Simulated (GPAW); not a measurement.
# KI: optical spectrum from first principles

Aim: the dielectric function of KI, and the optical constants that follow from it.

Main program and level: GPAW 26.7.0; DFT, PBE, plane-wave PAW (GPAW data sets), scalar-relativistic, RPA, optical limit.

## 1. The starting structure

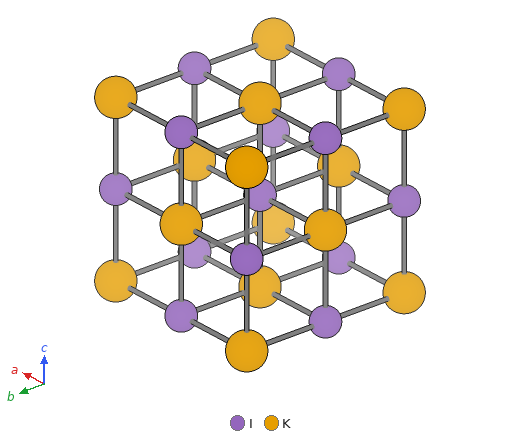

The cell as given, from a free direction (iodine purple, potassium orange). This picture shows the conventional cell, with its axes. Some periodic images of atoms are drawn too.

Coordinates:

```cif
data_structure
_symmetry_space_group_name_H-M 'P 1'
_symmetry_Int_Tables_number 1
_cell_length_a 4.9961
_cell_length_b 4.9961
_cell_length_c 4.9961
_cell_angle_alpha 60.000
_cell_angle_beta 60.000
_cell_angle_gamma 60.000
_cell_volume 88.18
loop_
_atom_site_label
_atom_site_type_symbol
_atom_site_fract_x
_atom_site_fract_y
_atom_site_fract_z
_atom_site_occupancy
I1 I 0.50000 0.50000 0.50000 1
K2 K 0.00000 0.00000 0.00000 1
```

## 2. Ground state

First the ground state: is it a metal or has it a gap?

This step: DFT, PBE, plane-wave PAW (GPAW data sets), scalar-relativistic, ground state (GPAW 26.7.0).

gs.py

```python
from ase import Atoms
from ase.dft.bandgap import bandgap
from gpaw import GPAW, PW, FermiDirac

atoms = Atoms(['I', 'K'],
              cell=[[0.000000000000, 3.532775000000, 3.532775000000],
                    [3.532775000000, 0.000000000000, 3.532775000000],
                    [3.532775000000, 3.532775000000, 0.000000000000]],
              scaled_positions=[[0.500000000000, 0.500000000000, 0.500000000000],
                                [0.000000000000, 0.000000000000, 0.000000000000]],
              pbc=[True, True, True])
atoms.calc = GPAW(mode=PW(500), xc='PBE', kpts={'size': (6, 6, 6), 'gamma': True},
                  occupations=FermiDirac(0.05), maxiter=150, txt='gs.txt')
print('energy (eV)', atoms.get_potential_energy())
print('Fermi level (eV)', atoms.calc.get_fermi_level())
print('valence electrons', atoms.calc.get_number_of_electrons())
print('gap (eV)', bandgap(atoms.calc, output=None)[0])
print('direct gap (eV)', bandgap(atoms.calc, direct=True, output=None)[0])
atoms.calc.write('gs.gpw')
```

The run is started by

```console
$ OMP_NUM_THREADS=1 python gs.py
```

Numbers of over 12 decimals in the logs are rounded to 6 here.

The log of the run:

```text
__  _  _
 | _ |_)|_||  |
 |__||  | ||/\| - 26.7.0

Versions:
  Python: 3.12.14
  ASE:    3.29.0
  Numpy:  2.5.5
  Scipy:  1.18.1
  Libxc:  7.0.0

Input parameters:
  mode=PW(ecut=500.0),
  kpts=MonkhorstPack(size=(6, 6, 6), gamma=True),
  maxiter=150,
  occupations=Occupations(name='fermi-dirac', width=0.05, fixmagmom=False),
  xc=XC(name='PBE')

Diagonalizing LCAO Hamiltonian
Converting LCAO to pw mode

                   I

       K

Atoms  # Å, Bohr magnetons
|   | symbol |        x |        y |        z |    initial magnetic moments |
| 0 |      I | 3.532775 | 3.532775 | 3.532775 | ( 0.0000,  0.0000,  0.0000) |
| 1 |      K | 0.000000 | 0.000000 | 0.000000 | ( 0.0000,  0.0000,  0.0000) |

Unit cell  # Å
| periodic |        x |        y |        z |  lengths |    angles |
|      yes | 0.000000 | 3.532775 | 3.532775 | 4.996098 | 60.000000 |
|      yes | 3.532775 | 0.000000 | 3.532775 | 4.996098 | 60.000000 |
|      yes | 3.532775 | 3.532775 | 0.000000 | 4.996098 | 60.000000 |

Number of symmetries: 48
Symmetry operations  # r_c * U_cc + t_c -> r_c
|    | kind |            matrix            |
|  0 |  σ   |  1, 0, 0,  1, 0,-1,  1,-1, 0 |
|  1 |  C2  |  1, 0, 0,  1,-1, 0,  1, 0,-1 |
|  2 |  E   |  1, 0, 0,  0, 1, 0,  0, 0, 1 |
|  3 |  σ   |  1, 0, 0,  0, 0, 1,  0, 1, 0 |
|  4 |  C4  |  1, 0,-1,  1, 0, 0,  1,-1, 0 |
|  5 |  S6  |  1, 0,-1,  1,-1, 0,  1, 0, 0 |
|  6 |  σ   |  1, 0,-1,  0, 1,-1,  0, 0,-1 |
|  7 |  C3  |  1, 0,-1,  0, 0,-1,  0, 1,-1 |
|  8 |  S6  |  1,-1, 0,  1, 0, 0,  1, 0,-1 |
|  9 |  C4  |  1,-1, 0,  1, 0,-1,  1, 0, 0 |
| 10 |  C3  |  1,-1, 0,  0,-1, 1,  0,-1, 0 |
| 11 |  σ   |  1,-1, 0,  0,-1, 0,  0,-1, 1 |
| 12 |  σ   |  0, 1, 0,  1, 0, 0,  0, 0, 1 |
| 13 |  C4  |  0, 1, 0,  0, 1,-1, -1, 1, 0 |
| 14 |  C3  |  0, 1, 0,  0, 0, 1,  1, 0, 0 |
| 15 |  S6  |  0, 1, 0, -1, 1, 0,  0, 1,-1 |
| 16 |  C2  |  0, 1,-1,  1, 0,-1,  0, 0,-1 |
| 17 |  σ   |  0, 1,-1,  0, 1, 0, -1, 1, 0 |
| 18 |  S4  |  0, 1,-1,  0, 0,-1,  1, 0,-1 |
| 19 |  C4  |  0, 1,-1, -1, 1, 0,  0, 1, 0 |
| 20 |  C3  |  0, 0, 1,  1, 0, 0,  0, 1, 0 |
| 21 |  σ   |  0, 0, 1,  0, 1, 0,  1, 0, 0 |
| 22 |  S6  |  0, 0, 1,  0,-1, 1, -1, 0, 1 |
| 23 |  C4  |  0, 0, 1, -1, 0, 1,  0,-1, 1 |
| 24 |  S4  |  0, 0,-1,  1, 0,-1,  0, 1,-1 |
| 25 |  C3  |  0, 0,-1,  0, 1,-1,  1, 0,-1 |
| 26 |  C2  |  0, 0,-1,  0,-1, 0, -1, 0, 0 |
| 27 |  S6  |  0, 0,-1, -1, 0, 0,  0,-1, 0 |
| 28 |  S4  |  0,-1, 1,  1,-1, 0,  0,-1, 0 |
| 29 |  C4  |  0,-1, 1,  0, 0, 1, -1, 0, 1 |
| 30 |  C2  |  0,-1, 1,  0,-1, 0,  1,-1, 0 |
| 31 |  σ   |  0,-1, 1, -1, 0, 1,  0, 0, 1 |
| 32 |  C3  |  0,-1, 0,  1,-1, 0,  0,-1, 1 |
| 33 |  S6  |  0,-1, 0,  0, 0,-1, -1, 0, 0 |
| 34 |  S4  |  0,-1, 0,  0,-1, 1,  1,-1, 0 |
| 35 |  C2  |  0,-1, 0, -1, 0, 0,  0, 0,-1 |
| 36 |  C2  | -1, 1, 0,  0, 1, 0,  0, 1,-1 |
| 37 |  S6  | -1, 1, 0,  0, 1,-1,  0, 1, 0 |
| 38 |  S4  | -1, 1, 0, -1, 0, 1, -1, 0, 0 |
| 39 |  C3  | -1, 1, 0, -1, 0, 0, -1, 0, 1 |
| 40 |  S6  | -1, 0, 1,  0, 0, 1,  0,-1, 1 |
| 41 |  C2  | -1, 0, 1,  0,-1, 1,  0, 0, 1 |
| 42 |  C3  | -1, 0, 1, -1, 1, 0, -1, 0, 0 |
| 43 |  S4  | -1, 0, 1, -1, 0, 0, -1, 1, 0 |
| 44 |  C2  | -1, 0, 0,  0, 0,-1,  0,-1, 0 |
| 45 |  i   | -1, 0, 0,  0,-1, 0,  0, 0,-1 |
| 46 |  σ   | -1, 0, 0, -1, 1, 0, -1, 0, 1 |
| 47 |  C2  | -1, 0, 0, -1, 0, 1, -1, 1, 0 |

BZ-sampling:
  Number of BZ points: 216
  Number of IBZ points: 16

  Monkhorst-Pack size: [6, 6, 6]
  Monkhorst-Pack shift: [0.083333, 0.083333, 0.083333]

K-points  # in reciprocal-cell coordinates
|     |                                coordinates |     weight |
|   0 | (  0.00000000,   0.00000000,   0.00000000) | 0.00462963 |
|   1 | (  0.16666667,   0.16666667,   0.00000000) | 0.02777778 |
|   2 | (  0.16666667,   0.16666667,   0.16666667) | 0.03703704 |
|   3 | (  0.33333333,   0.16666667,   0.16666667) | 0.05555556 |
|   4 | (  0.33333333,   0.33333333,  -0.33333333) | 0.05555556 |
|   5 | (  0.33333333,   0.33333333,   0.00000000) | 0.02777778 |
|   6 | (  0.33333333,   0.33333333,   0.16666667) | 0.11111111 |
|   7 | (  0.33333333,   0.33333333,   0.33333333) | 0.03703704 |
|   8 | (  0.50000000,   0.33333333,  -0.33333333) | 0.11111111 |
|   9 | (  0.50000000,   0.33333333,  -0.16666667) | 0.05555556 |
| ... |                                            |            |
|  15 | (  0.50000000,   0.50000000,   0.50000000) | 0.01851852 |

Plane wave coefficients: 2253
Cutoff: 500.0 eV

Spin-components: 1 (collinear spins)
Bands:           9
Projectors:      10
Spin-degeneracy: 2
Datatype:        complex128

Parallelization:
  kpt:    1
  domain: 1
  band:   1

Density:
  Valence electrons: 16.0
  Components: 1
  Grid points: [27 27 27]
  Charge: 0.0  # |e|

Potential:
  Grid points: [27 27 27]

species:
  I:
    name:    Iodine
    id:
    Z:       53.0
    valence: 7
    core:    46
    charge:  0.0  # [|e|]
    compensation charges:
      type: gauss
      rc: 0.37  # [Å]
      lmax: 2
    cutoffs:
      filter: 2.06  # [Å]
      core: 2.90  # [Å]
    projectors
    | kind |    occ | energy [eV] | rcut [Å] |
    |   5s |  2.000 |     -17.382 |    1.164 |
    |   5p |  5.000 |      -7.088 |    1.164 |
    |    s |        |       9.829 |    1.164 |
    |    p |        |      20.123 |    1.164 |
    |    d |        |       0.000 |    1.164 |

    Using partial waves for I as LCAO basis

  K:
    name:    Potassium
    id:
    Z:       19.0
    valence: 9
    core:    10
    charge:  0.0  # [|e|]
    compensation charges:
      type: gauss
      rc: 0.35  # [Å]
      lmax: 2
    cutoffs:
      filter: 1.91  # [Å]
      core: 1.27  # [Å]
    projectors
    | kind |    occ | energy [eV] | rcut [Å] |
    |   3s |  2.000 |     -35.338 |    1.122 |
    |   4s |  1.000 |      -2.319 |    1.122 |
    |   3p |  6.000 |     -18.813 |    1.106 |
    |    p |        |       8.398 |    1.106 |
    |    d |        |       0.000 |    0.937 |

    Using partial waves for K as LCAO basis

Reference energy: -209923.048885  # eV

eigensolver:
  PPCG
  Converge bands: occupied
  niter=2

density mixing:
  MSR1-Mixer
  Pratt-step length: 0.05
  Maximum mixing coefficient: 0.75
  Old densities: 10
  SVD Regularization: 0.005
  Good broyden scale: 1.0
  Trust region scale: 1.0
  Backstep threshold: 4.0
  History deletion threshold: 6.0
  Fourier metric: weight=20.0, sigma=0.015

occupation numbers:
  Fermi-Dirac:
    width: 0.0500  # eV

poisson solver:
  ecut: 4000.0  # eV

xc functional:
  name: PBE with 2 nearest neighbor stencil

convergence criteria:
- Maximum [total energy] change in last 3 cyles: 0.0005 eV / valence electron
- Maximum integral of absolute [dens]ity change: 0.0001 electrons / valence electron
- Maximum integral of absolute [eigenst]ate change: 4e-08 eV^2 / valence electron
maximum number of iterations: 150

SCF iterations
|iter     |      energy | eigst |  dens |
|iter:   1||   -5.794509 | -0.32 |       |
|iter:   2||   -5.785843 | -2.15 | -1.36 |
|iter:   3||   -5.721149 | -1.70 | -1.38 |
|iter:   4||   -5.720897 | -2.88 | -1.73 |
|iter:   5||   -5.722287c| -3.94 | -2.11 |
|iter:   6||   -5.722458c| -5.10 | -2.68 |
|iter:   7||   -5.722465c| -6.22 | -3.53 |
|iter:   8||   -5.722466c| -7.08 | -3.95 |
|iter:   9||   -5.722466c| -7.75c| -4.95c|

Converged in 9 steps
SCF loop duration: 10.234 s (1.137 s/step)
Energy contributions relative to reference atoms: (reference = -209923.048885)

Energy contributions:
  Kinetic:           5.186791
  Coulomb:          -4.474382
  Zero:             -0.666341
  External:          0.000000
  Xc:               -5.768534
  Entropy:           0.000000
  Spinorbit:         0.000000
  ----------------------------
  Free energy:      -5.722466
  Extrapolated:     -5.722466

dipole moment: (-25.748971, -25.748971, -25.748971)  # |e|*Ang

Fermi level: 2.227
Eigenvalues  # (at kpt = [0.000, 0.000, 0.000])
| band index |      eig [eV] | occ [0-2] |
|          0 |       -27.999 |     2.000 |
|          1 |       -11.519 |     2.000 |
|          2 |       -11.519 |     2.000 |
|          3 |       -11.519 |     2.000 |
|          4 |       -10.004 |     2.000 |
|          5 |         0.472 |     2.000 |
|          6 |         0.472 |     2.000 |
|          7 |         0.472 |     2.000 |
|          8 |         4.449 |     0.000 |

Gap: 3.977 eV
Transition (v -> c):
  (s=0, k=0, n=7, [0.00, 0.00, 0.00]) -> (s=0, k=0, n=8, [0.00, 0.00, 0.00])
No difference between direct/indirect transitions

--- standard output ---
energy (eV) -5.722466
Fermi level (eV) 2.226913
valence electrons 16.0
gap (eV) 3.976871
direct gap (eV) 3.976871
```

Wall time 13 s (1 thread of Arm Neoverse N1, shared host); peak memory 0.15 GiB.

Numbers from this step:

| Property | Result |
| --- | --- |
| energy | -5.722 eV |
| Fermi energy | 2.227 eV |
| gap on the k-mesh | 3.977 eV |
| direct gap on the mesh | 3.977 eV |
| electrons | 16 |

There is a gap, 3.98 eV on this mesh (points off the mesh can give less), so no carriers' term is needed.

## 3. Bands for the response

The response needs many more empty bands than the density does.

This step: DFT, PBE, plane-wave PAW (GPAW data sets), scalar-relativistic, bands at fixed density (GPAW 26.7.0).

nscf.py

```python
from ase.dft.bandgap import bandgap
from gpaw import GPAW, FermiDirac

calc = GPAW('gs.gpw').fixed_density(kpts={'size': (9, 9, 9), 'gamma': True}, nbands=78, convergence={'bands': 72},
                                    occupations=FermiDirac(0.001), txt='nscf.txt')
print('gap (eV)', bandgap(calc, output=None)[0])
print('direct gap (eV)', bandgap(calc, direct=True, output=None)[0])
print('top band over the Fermi level (eV)', min(calc.get_eigenvalues(kpt=k)[71] for k in range(len(calc.get_ibz_k_points()))) - calc.get_fermi_level())
calc.write('full.gpw', mode='all')
```

The run is started by

```console
$ OMP_NUM_THREADS=1 python nscf.py
```

The log of the run:

```text
Diagonalizing LCAO Hamiltonian
Converting LCAO to pw mode
convergence criteria:
- Maximum integral of absolute [eigenst]ate change: 4e-08 eV^2 / valence electron
maximum number of iterations: 150

SCF iterations
|iter     |      energy | eigst |  dens |
|iter:   1||             | +4.14 |       |
|iter:   2||             | +2.92 |       |
|iter:   3||             | +1.87 |       |
|iter:   4||             | +0.96 |       |
|iter:   5||             | +0.27 |       |
|iter:   6||             | -0.34 |       |
|iter:   7||             | -0.98 |       |
|iter:   8||             | -1.53 |       |
|iter:   9||             | -2.14 |       |
|iter:  10||             | -2.70 |       |
|iter:  11||             | -3.31 |       |
|iter:  12||             | -3.91 |       |
|iter:  13||             | -4.53 |       |
|iter:  14||             | -5.11 |       |
|iter:  15||             | -5.70 |       |
|iter:  16||             | -6.23 |       |
|iter:  17||             | -6.71 |       |
|iter:  18||             | -7.07 |       |
|iter:  19||             | -7.39 |       |
|iter:  20||             | -7.60c|       |
SCF steps: 20
  __  _  _
 | _ |_)|_||  |
 |__||  | ||/\| - 26.7.0

Versions:
  Python: 3.12.14
  ASE:    3.29.0
  Numpy:  2.5.5
  Scipy:  1.18.1
  Libxc:  7.0.0

Input parameters:
  mode=PW(ecut=500.0),
  convergence={'bands': 72},
  gpts=array([27, 27, 27]),
  kpts=MonkhorstPack(size=(9, 9, 9), gamma=True),
  maxiter=150,
  nbands=78,
  occupations=Occupations(name='fermi-dirac', width=0.001, fixmagmom=False),
  parallel={},
  xc=XC(name='PBE')

--- standard output ---
gap (eV) 3.976871
direct gap (eV) 3.976871
top band over the Fermi level (eV) 40.983164
```

The job ended after 6.6 min (1 thread; peak memory 0.27 GiB).

## 4. Dielectric function, RPA

Local fields let the induced charge screen the field inside the cell, which as a rule lowers ε, most along directions where the density is uneven.

This step: DFT, PBE, plane-wave PAW (GPAW data sets), scalar-relativistic, RPA, optical limit (GPAW 26.7.0).

df.py

```python
from gpaw.response.df import DielectricFunction

df = DielectricFunction('full.gpw', frequencies={'type': 'nonlinear', 'domega0': 0.03, 'omega2': 8},
                        ecut=50,
                        eta=0.15,
                        nbands=72,
                        txt='df.txt')
for direction in ['x']:
    df.get_dielectric_function(xc='RPA', direction=direction, filename=f'df_{direction}.csv')
```

The run is started by

```console
$ OMP_NUM_THREADS=1 python df.py
```

The log of the run:

```text
Using integrator: PointIntegrator
NonLinearFrequencyDescriptor(from 0.000 to 76.487 eV, 515 points)
Nonperiodic BCs:  [False False False]
Using integrator: PointIntegrator
NonLinearFrequencyDescriptor(from 0.000 to 76.487 eV, 515 points)
Nonperiodic BCs:  [False False False]

Calculating chi0 body with:
    Ground state adapter containing:
    Number of spins: 1
    Number of kpoints: 729
    Number of irreducible kpoints: 35
    Number of completely occupied states: 8
    Number of partially occupied states: 8

    Linear response parametrization:
    q_c: [0.0, 0.0, 0.0]
    Number of frequency points: 515
    Planewave cutoff: 50.0
    Number of bands: 72
    Number of planewaves: 65
    Broadening (eta): 0.15

Integrating chi0 body.

Symmetries of q_c:
    Direct symmetries (Uq -> q): 48
    Indirect symmetries (TUq -> q): 0
In total 48 allowed symmetries.

35 groups of equivalent kpoints. 95.198903% reduction.

Integral kind: spectral function

Calculating chi0 optical extensions with:
    Ground state adapter containing:
    Number of spins: 1
    Number of kpoints: 729
    Number of irreducible kpoints: 35
    Number of completely occupied states: 8
    Number of partially occupied states: 8

    Linear response parametrization:
    Number of frequency points: 515
    Planewave cutoff: 50.0
    Number of bands: 72
    Number of planewaves: 65
    Broadening (eta): 0.15
Integrating chi0 head and wings.

Symmetries of q_c:
    Direct symmetries (Uq -> q): 48
    Indirect symmetries (TUq -> q): 0
In total 48 allowed symmetries.

35 groups of equivalent kpoints. 95.198903% reduction.

Integral kind: spectral function wings
```

Wall time 36 s (1 thread); peak memory 0.32 GiB.

Numbers from this step:

```
electronic dielectric constant ε∞, mean over x, y and z (by symmetry where fewer were run) : 2.616
main peak of Im epsilon, first axis                                                        : 6.308 eV
```

Some rows of df_x.csv (energy; Re and Im without local fields; Re and Im with them):

```text
0.000000, 3.210134, 0.000000, 2.616479, 0.000000
0.429336, 3.218072, 0.005587, 2.621771, 0.003724
0.878195, 3.243859, 0.011785, 2.638960, 0.007855
1.347938, 3.291850, 0.019145, 2.670947, 0.012761
1.840057, 3.369307, 0.028608, 2.722583, 0.019078
2.356191, 3.488993, 0.042026, 2.802460, 0.028085
2.898142, 3.675797, 0.063888, 2.927641, 0.043002
3.467895, 3.989705, 0.110769, 3.140987, 0.076607
4.067647, 4.561422, 0.339785, 3.529730, 0.260115
4.699832, 5.154241, 0.853436, 3.811058, 0.632492
5.367152, 6.378054, 2.112710, 4.345600, 1.231288
6.072622, 3.993737, 5.550570, 3.415123, 3.328173
6.819608, 1.838824, 3.730566, 1.439756, 2.421121
7.611886, 1.748731, 5.019890, 2.011314, 2.139561
8.453705, -0.491934, 3.611731, 1.410291, 2.362995
9.349861, -1.176944, 1.810579, 0.619425, 2.751372
10.305790, 0.108042, 0.734918, -0.233646, 0.980826
11.327680, 0.236064, 0.736021, 0.157389, 0.716690
12.422601, 0.958155, 1.238765, 0.920805, 0.444674
13.598673, 0.043889, 0.773960, 0.948654, 1.049320
```

The Im ε, E ∥ x has structure finer than the step of the table below, so its rows give means over 1 eV, whole bins alone (the curve runs from 0 to 14.0 eV). Peaks (eV: height): 6.3: 3.64, 8.0: 2.76, 9.5: 2.81.

Values under the direct gap are tails of Lorentzian lines. Im ε, E ∥ x against photon energy; means over each step:

```tsv
photon energy (eV)	Im ε, E ∥ x
1	0.00919
2	0.0220
3	0.0497
4	0.301
5	0.987
6	3.02
7	2.33
8	2.42
9	2.57
10	1.73
11	0.880
12	0.412
13	0.668
```

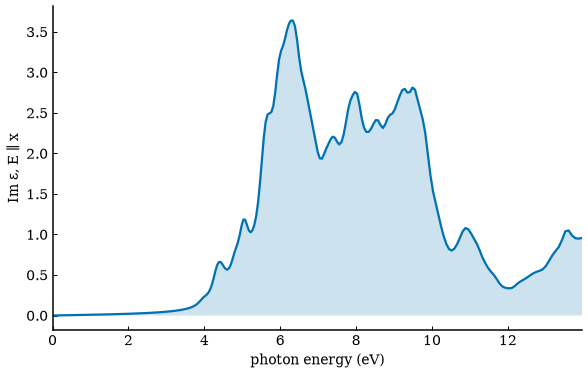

Im ε, E ∥ x, plotted against photon energy.

Re ε, E ∥ x against photon energy:

```tsv
photon energy (eV)	Re ε, E ∥ x
0	2.62
1	2.65
2	2.74
3	2.96
4	3.48
5	3.93
6	3.65
7	1.59
8	1.51
9	1.19
10	-0.546
11	0.217
12	0.641
13	1.14
```

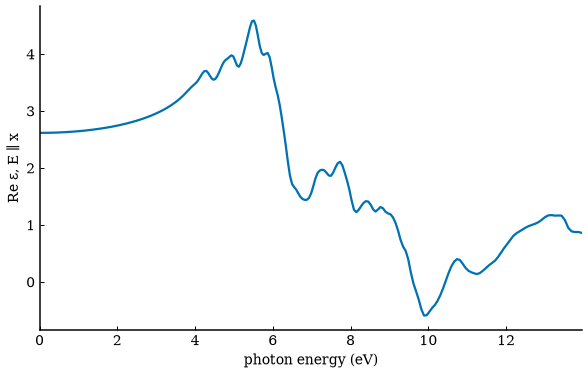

Re ε, E ∥ x against photon energy.

The loss function −Im 1/ε at q → 0, E ∥ x has structure finer than the step of the table below, so its rows give means over 0.5 eV, whole bins alone (the curve runs from 0 to 14.0 eV). Peaks (eV: height): 10.45: 1.22, 11.48: 1.46.

Values under the direct gap are tails of Lorentzian lines. Loss function −Im 1/ε at q → 0, E ∥ x against energy loss; means over each step:

```tsv
energy loss (eV)	loss function −Im 1/ε at q → 0, E ∥ x
0.5	6.3e-4
1.0	0.00130
1.5	0.00202
2.0	0.00287
2.5	0.00392
3.0	0.00541
3.5	0.00828
4.0	0.0197
4.5	0.0442
5.0	0.0621
5.5	0.0805
6.0	0.137
6.5	0.237
7.0	0.290
7.5	0.253
8.0	0.284
8.5	0.322
9.0	0.323
9.5	0.360
10.0	0.579
10.5	1.06
11.0	0.960
11.5	1.37
12.0	0.718
12.5	0.422
13.0	0.382
13.5	0.472
```

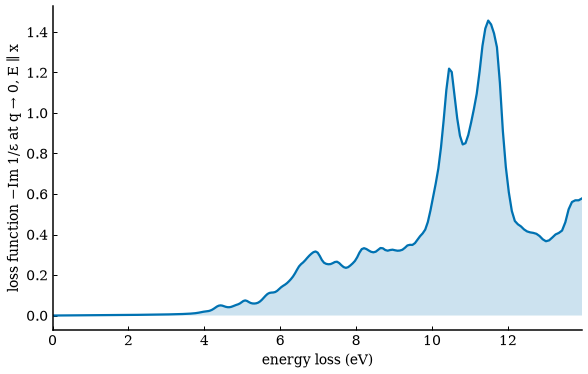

Loss function −Im 1/ε at q → 0, E ∥ x against energy loss.

The refractive index n and extinction k by photon energy:

```tsv
photon energy (eV)	n	k
0	1.62	0
1	1.63	0.00278
2	1.66	0.00650
3	1.72	0.0137
4	1.87	0.0628
5	2.00	0.284
6	2.06	0.781
7	1.44	0.695
8	1.52	0.901
9	1.41	0.896
10	0.758	1.06
11	0.797	0.647
12	0.826	0.204
13	1.10	0.278
```

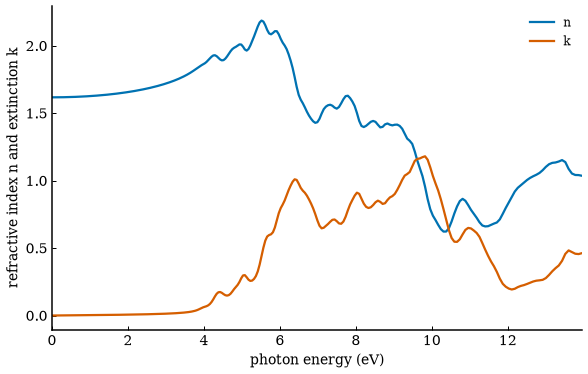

Refractive index n and extinction k, plotted against photon energy.

The Im ε, E ∥ x has structure finer than the step of the table below, so its rows give means over 1 eV, whole bins alone (the curve runs from 0 to 14.0 eV). Peaks (eV: height): without local fields 6.2: 5.70, 7.7: 5.46, 13.0: 1.45; with local fields 6.3: 3.64, 8.0: 2.76, 9.5: 2.81.

Values under the direct gap are tails of Lorentzian lines. Table of Im ε, E ∥ x by photon energy; means over each step:

```tsv
photon energy (eV)	without local fields	with local fields
1	0.0138	0.00919
2	0.0329	0.0220
3	0.0732	0.0497
4	0.387	0.301
5	1.48	0.987
6	4.94	3.02
7	4.10	2.33
8	4.35	2.42
9	2.62	2.57
10	0.907	1.73
11	0.932	0.880
12	0.787	0.412
13	1.30	0.668
```

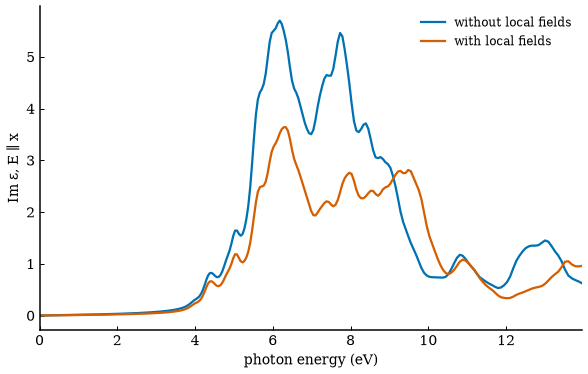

Im ε, E ∥ x against photon energy.

From ε follow the optical constants at some laser and lamp lines:

```tsv
wavelength (nm)	n	k	R (%)	1/α
800	1.64	0.005	5.9	14 µm
633	1.65	0.006	6.1	8.0 µm
450	1.70	0.011	6.7	3.2 µm
405	1.73	0.014	7.1	2.2 µm
365	1.76	0.020	7.6	1.5 µm
248	2.00	0.284	11.9	69 nm
193	1.72	1.007	18.2	15 nm
```

Below the direct gap, k and the depth come from the tails of the Lorentzian lines, not from transitions.

Rows near the edge hang on the gap, which this functional as a rule makes too small, and phonon-assisted absorption is left out.

## 5. Summary of results

| Item | Value |
| --- | --- |
| electronic dielectric constant ε∞, mean over x, y and z (by symmetry where fewer were run) (RPA) | 2.62 |
| main peak of Im epsilon, first axis | 6.31 eV |

**Reading.** At this level (PBE, RPA) KI has ε∞ = 2.62 and n = 1.62 at 1550 nm, and Im ε peaks at 6.3 eV. On the mesh the gap is 3.98 eV and the least direct gap 3.98 eV. Local fields change the static value along x from 3.21 to 2.62 (-18 %). Distinct maxima of Im ε, read by a parabola through the highest points, lie at 5.05 eV (1.2), 6.31 eV (3.6), 7.97 eV (2.8) and 9.50 eV (2.8). Excitons and phonon-assisted transitions are missing; PBE gaps are as a rule too small, which pulls the onset down and ε∞ up. Spin-orbit coupling is left out although heavy atoms are present. The sum runs over mesh points, so small or evenly spaced maxima can still be ripples of the mesh.

[Machine, clock and banner lines and Python warnings are left out of the logs.]

[Logs are printed without paths, hosts, clocks, repeated set-up lines and the standing remarks that a program may print on its own settings, such as how far it seeks lower states.]

[Hosts, paths, dates, database ids (printed as entryN), source tags and the programs' standing remarks are cut or masked in the printed files.]
